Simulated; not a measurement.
# Energy of O along a strain of the cell

System: O (Fmmm, 2 atoms in the cell).
Method: DFT PBEsol, scalar-relativistic, plane waves, PAW, no spin polarisation.

The 7 runs differ only in the geometry, by a strain of the cell at fixed fractional positions. Against run 4, the strain is εxx = η and εyy = η. The structure derives from an entry of the Crystallography Open Database.

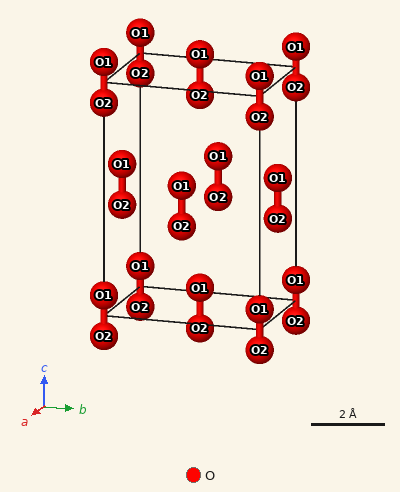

Figure 1. The structure of run 4 (ball-and-stick view of the cell 4 times as large as that of the calculation, set on its symmetry axes, seen slightly off an axis; atoms are numbered from 1 in the order of the input). An atom can appear more than once, as a periodic image.

### Input of run 4
```yaml
crystal:
  lattice:
    - [0.0, 2.26561625, 3.34485]
    - [1.58922625, 0.0, 3.34485]
    - [1.58922625, 2.26561625, 0.0]
  atoms:
    - { symbol: O, position: [0.0871, 0.0871, 0.9129] }
    - { symbol: O, position: [0.9129, 0.9129, 0.0871] }
basis:
  ecutwfc: 420
kpoints:
  mp_grid: { grid: [20, 20, 20] }
hamiltonian:
  xc: pbesol
scf:
  occupations: { method: gaussian, width: 0.15 }
output:
  forces: true
  stress: true
  eigenvalues: true
```

Command:
```bash
dft run input.yaml --threads 1 --pin off --max-ram 2560MiB --backend cpu --events-out ev --progress --plain --runs-dir out
```

Lattice vectors (Å) and fractional positions of run 4:
```
   0.000000    2.265616    3.344850
   1.589226    0.000000    3.344850
   1.589226    2.265616    0.000000
O   0.087100  0.087100  0.912900
O   0.912900  0.912900  0.087100
```

Run 2 differs from it as follows:
```diff
-    - [0.0, 2.26561625, 3.34485]
-    - [1.58922625, 0.0, 3.34485]
-    - [1.58922625, 2.26561625, 0.0]
+    - [0.0, 1.94948375, 3.34485]
+    - [1.36747375, 0.0, 3.34485]
+    - [1.36747375, 1.94948375, 0.0]
```

### Results, with one run withheld

```tsv
run	strain parameter η (%)	free energy per atom, from the lowest run given (meV)	pressure (GPa)
1	−20.9302	29.18	37.37
2	−13.9535	?	?
3	−3.4884	0.00	6.09
4	0.0000	40.70	5.13
5	3.4884	80.11	4.63
6	5.2279	98.53	4.47
7	6.9767	116.05	4.36
```

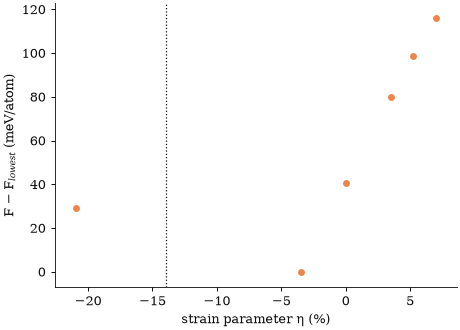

Figure 2. Free energy per atom of the runs given; the dotted line marks run 2.

What should run 2 give?

A cubic polynomial in the coordinate, fitted to the 6 runs given, misses them by at most 0.76 meV per atom. With x = η + 1.4543, it reads F = 22.973 + 11.515 x + 0.14047 x² − 0.023983 x³ (meV per atom). At run 2 it gives −52.18 meV per atom, and the run itself gives −77.26. The fit has its minimum at η = −12.3026 %. The fit misses that run by 25.08 meV per atom.

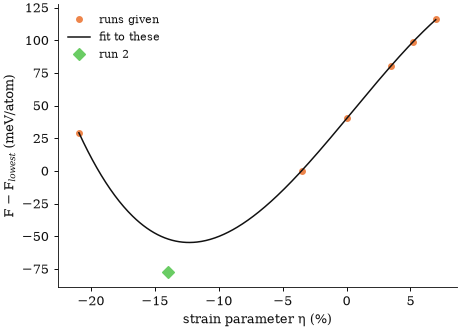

Figure 3. The fit and the withheld run.

### Output, shortened to warnings, some set-up lines, iterations and results (run 2)
```
Basis set: ecut = 420 eV, 337 PW (Γ), exchange–correlation on 54×50×32 points (8 copies of the dense FFT grid, shifted against one another)
Symmetry: 8 space group operations
k-points: 1166 of 8000
Initial density: superposition of atomic densities (neutral atoms: chi_scale 0, normalization atom), corrected by the library's trained network
[...]
SCF iter   1: F=—  HF=-1116.414368 eV  |F-HF|=—  |Δ(HF+E_count)|=         —  Δρ=2.78e-2  dr2=5.32e-2  ethr=1.77e-3  ⟨swp⟩=5.2  Hψ=68596  notcnv=0
SCF iter   2: F=—  HF=-1116.400747 eV  |F-HF|=—  |Δ(HF+E_count)|=   1.36e-2  Δρ=1.18e-2  dr2=1.25e-2  ethr=4.44e-4  ⟨swp⟩=1.0  Hψ=21039  notcnv=0
SCF iter   3: F=—  HF=-1116.397126 eV  |F-HF|=—  |Δ(HF+E_count)|=   3.62e-3  Δρ=1.24e-3  dr2=1.28e-4  ethr=1.04e-4  ⟨swp⟩=2.4  Hψ=17850  notcnv=0
SCF iter   4: F=—  HF=-1116.397183 eV  |F-HF|=—  |Δ(HF+E_count)|=   5.63e-5  Δρ=2.85e-4  dr2=1.04e-5  ethr=1.07e-6  ⟨swp⟩=2.4  Hψ=18643  notcnv=0
SCF iter   5: F=—  HF=-1116.397170 eV  |F-HF|=—  |Δ(HF+E_count)|=   1.26e-5  Δρ=4.44e-5  dr2=1.07e-7  ethr=8.71e-8  ⟨swp⟩=2.0  Hψ=15831  notcnv=0
SCF iter   6: F=-1116.397170 eV  HF=-1116.397170 eV  |F-HF|=6.66e-10  |Δ(HF+E_count)|=   6.53e-8  Δρ=4.87e-6  dr2=1.46e-9  ethr=8.33e-10  ⟨swp⟩=5.2  Hψ=49818  notcnv=0
SCF 1 converged in 6 iterations: F = -1116.397170 eV  dr2 = 1.46e-9
SCF converged after 6 iterations
Free energy (F): -1116.397170 eV
Harris-Foulkes:  -1116.397170 eV  (|F-HF|=6.66e-10)
Internal energy: -1116.385437 eV  (E = F + TS)
E sigma→0 (E₀):  -1116.391303 eV
Entropy (-TS):   -0.011733 eV (-5.867 meV/atom)
Fermi energy:    5.296381 eV
--- Per-component energies (eV) ---
  E_band       = -71.648926
  E_kinetic    = 344.861701
  E_local      = -728.628450  (includes V_loc(G=0)·N_el)
  E_nonlocal   = 97.952122
  E_hartree    = 233.212007
  E_xc         = -142.445471
  E_vxc        = -182.570871  (∫ρ·V_xc dr)
  E_paw        = -303.171317  (= ΣΔE_a)
  E_vpaw       = -69.692806  (= ΣTr[D̂ρ^β])
  E_aug_tail   = 0.004778  (compensation charges beyond the density's cutoff)
  E_ewald      = -618.241383
  E_core_change = 0.070576  (= ΣΔE_core)
  E_smearing   = -0.011733  (= −TS)
  E_closure    = 0.000000  (closes the sum)
  Σ components = -1116.397170   (vs F -1116.397170, Δ=0.00e0)
--- Forces (eV/Å), atoms counted from 1 ---
  atom   1  O      0.00000000     0.00000000     3.07323290
  atom   2  O      0.00000000    -0.00000000    -3.07323290
  max |Σ_I F_I| component: 1.39e-17 eV/Å
--- Stress (GPa, compression-positive) ---
        2.199183      -0.000000       0.000000
       -0.000000      -0.436785       0.000000
        0.000000       0.000000      45.662988
  P = ⅓ Tr σ = 15.8085 GPa (158.085 kbar)
```

Cost: 7 timed runs behind this (PBEsol single point; inputs of 2 atoms) took 17 to 32 s of wall time each (median 26 s), on one thread of Arm Neoverse N1. The hosts were shared, and the program was a development build.
